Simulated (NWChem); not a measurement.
**NClO (nitrosyl chloride): B3LYP/6-31G(d) (spherical functions)**

What is the vertical ionisation energy of NClO (nitrosyl chloride) at B3LYP/6-31G* (spherical functions)? 

The results are computed with NWChem 7.3.0.

8 further runs of the same task are left out: 5 that didn't finish, 3 set aside as unsound or not needed. Runs told in other sessions of the task aren't counted.

**What was measured.**

NIST CCCBDB quotes, for the gas: dipole moment 1.9 D.

The results are compared with them further down.

### 1 The structure to begin with

NClO: 3 atoms, total charge 0, spin state singlet. SMILES: `O=NCl`. Geometry: relaxed at PBE0-D4/def2-TZVP.

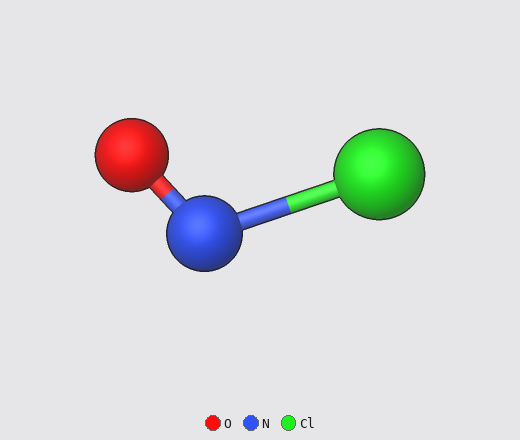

Viewed from a chosen angle; oxygen red, nitrogen blue, chlorine green.

### 2 Energy and forces at B3LYP/6-31G(d) (spherical functions)

The input, clno.nw:

```
start clno
title "ClNO gradient"
memory stack 880 mb heap 220 mb global 1100 mb

geometry noautosym nocenter noautoz
  O      1.000080    -0.338330     0.513880
  N      0.052050    -0.599550    -0.035840
  Cl    -1.052130     0.937900    -0.478040
end

basis spherical bse
  O library 6-31G*
  N library 6-31G*
  Cl library 6-31G*
end

dft
  xc b3lyp
  mult 1
  grid xfine
  convergence energy 1e-08
  iterations 100
  mulliken
  print medium
end

task dft gradient
```

The run is started by

```console
nwchem clno.nw > clno.out
```

What it wrote:

```text
[...]
          Wavefunction type:  closed shell.
          No. of atoms     :     3
          No. of electrons :    32
[...]
          Charge           :     0
          Spin multiplicity:     1
[...]
          AO basis - number of functions:    46
[...]
              XC Information
              --------------
                         B3LYP Method XC Potential
                     Hartree-Fock (Exact) Exchange  0.200
                        Slater Exchange Functional  0.800 local
                    Becke 1988 Exchange Functional  0.720 non-local
              Lee-Yang-Parr Correlation Functional  0.810
                  VWN I RPA Correlation Functional  0.190 local
[...]
 d= 0,ls=0.0,diis     1   -589.9270852268 -6.76D+02  6.55D-02  1.15D+00     1.0
[...]
 d= 0,ls=0.0,diis    12   -590.0776078996 -4.11D-09  7.48D-07  5.35D-10     8.6
         Total DFT energy =     -590.077607899610
      One electron energy =     -983.594265745484
           Coulomb energy =      350.879445485441
    Exchange-Corr. energy =      -43.612256349211
 Nuclear repulsion energy =       86.249468709643
[...]
      Total Density - Mulliken Population Analysis
     ---------------------------------------------
    Atom       Charge   Shell Charges
 -----------   ------   -------------------------------------------------------
    1 O    8     8.04   2.00  0.96  2.83  0.91  1.29  0.05
    2 N    7     6.85   2.00  0.93  2.11  0.89  0.84  0.09
    3 Cl  17    17.11   2.00  2.00  5.97  1.44  3.54  0.53  1.62  0.01
[...]
  wavefunction    = closed shell
                         DFT ENERGY GRADIENTS
    atom               coordinates                        gradient
                 x          y          z           x          y          z
   1 O       1.889877  -0.639351   0.971092   -0.037605  -0.009306  -0.021692
   2 N       0.098360  -1.132985  -0.067728    0.029754   0.019330   0.018450
   3 Cl     -1.988237   1.772374  -0.903365    0.007850  -0.010024   0.003241
[...]
```

Wall time 12 s (1 thread of Intel Xeon Platinum 8259CL at 2.50GHz (Skylake/Cascade Lake), shared host); peak memory 0.12 GiB.

### 3 The doublet cation: the energy at UB3LYP/6-31G(d) (spherical functions)

The input, clno.nw:

```
start clno
memory stack 880 mb heap 220 mb global 1100 mb
charge 1

geometry units bohr noautosym nocenter noautoz
  O   1.88987730 -0.63935104  0.97109246
  N   0.09836024 -1.13298530 -0.06772778
  Cl -1.98823755  1.77237413 -0.90336468
end

basis spherical bse
  * library 6-31G*
end

dft
  xc b3lyp
  mult 2
  grid xfine
  convergence energy 1e-08
  iterations 100
  mulliken
end

task dft energy
```

The run is started by

```console
nwchem clno.nw > clno.out
```

What it wrote:

```text
[...]
          Wavefunction type:  spin polarized.
          No. of atoms     :     3
          No. of electrons :    31
[...]
          Charge           :     1
          Spin multiplicity:     2
[...]
          AO basis - number of functions:    46
[...]
              XC Information
              --------------
                         B3LYP Method XC Potential
                     Hartree-Fock (Exact) Exchange  0.200
                        Slater Exchange Functional  0.800 local
                    Becke 1988 Exchange Functional  0.720 non-local
              Lee-Yang-Parr Correlation Functional  0.810
                  VWN I RPA Correlation Functional  0.190 local
[...]
 d= 0,ls=0.0,diis     1   -589.4001638322 -6.76D+02  4.00D-02  4.51D-01     1.3
[...]
 d= 0,ls=0.0,diis    17   -589.6613449306 -3.15D-09  9.72D-07  3.70D-10    18.0
[...]
         Total DFT energy =     -589.661344930596
      One electron energy =     -973.032609242051
           Coulomb energy =      340.332290406370
    Exchange-Corr. energy =      -43.210488599761
 Nuclear repulsion energy =       86.249462504847
[...]
      Total Density - Mulliken Population Analysis
     ---------------------------------------------
    Atom       Charge   Shell Charges
 -----------   ------   -------------------------------------------------------
    1 O    8     7.81   2.00  1.00  2.75  0.91  1.10  0.05
    2 N    7     6.68   2.00  0.94  2.09  0.82  0.74  0.09
    3 Cl  17    16.52   2.00  2.00  5.97  1.52  3.41  0.45  1.16  0.02
[...]
      <S2> =      0.7671 (Exact =     0.7500)
[...]
```

It took 19 s on 1 thread of Intel Xeon Platinum 8259CL at 2.50GHz (Skylake/Cascade Lake), shared host; peak memory 0.12 GiB.

### 4 Results

At B3LYP/6-31G* (spherical functions):

| quantity | value |
| --- | --- |
| singlet NClO: total energy | -590.07761 Eh |
| singlet NClO: dipole moment | 1.86 D |
| singlet NClO: HOMO energy | -8.24 eV |
| singlet NClO: LUMO energy | -3.78 eV |
| singlet NClO: HOMO–LUMO gap | 4.46 eV |
| singlet NClO: largest force on an atom | 2.283 eV/Å |
| doublet cation: total energy | -589.66134 Eh |
| doublet cation: HOMO energy (highest over α and β) | -16.79 eV |
| doublet cation: LUMO energy (lowest over α and β) | -14.40 eV |
| doublet cation: ⟨S²⟩ | 0.767 |
| vertical ionisation energy (to the doublet cation) | 11.327 eV |

**Reading.** The vertical ionisation energy comes to 11.33 eV (261 kcal/mol). The largest force (singlet NClO) is 2.28 eV/Å: the shape isn't a stationary point for this species at this level. The negative HOMO energy of the first species, 8.24 eV, lies 3.09 eV below that difference. Mulliken charges (singlet NClO) run from -0.11 on Cl3 to +0.15 on N2. At B3LYP/6-31G*: The measured dipole moment is 1.90 D (NIST CCCBDB); the computed value is 0.04 D (2.2 %) too low. Mulliken charges (doublet cation) run from +0.19 on O1 to +0.48 on Cl3.
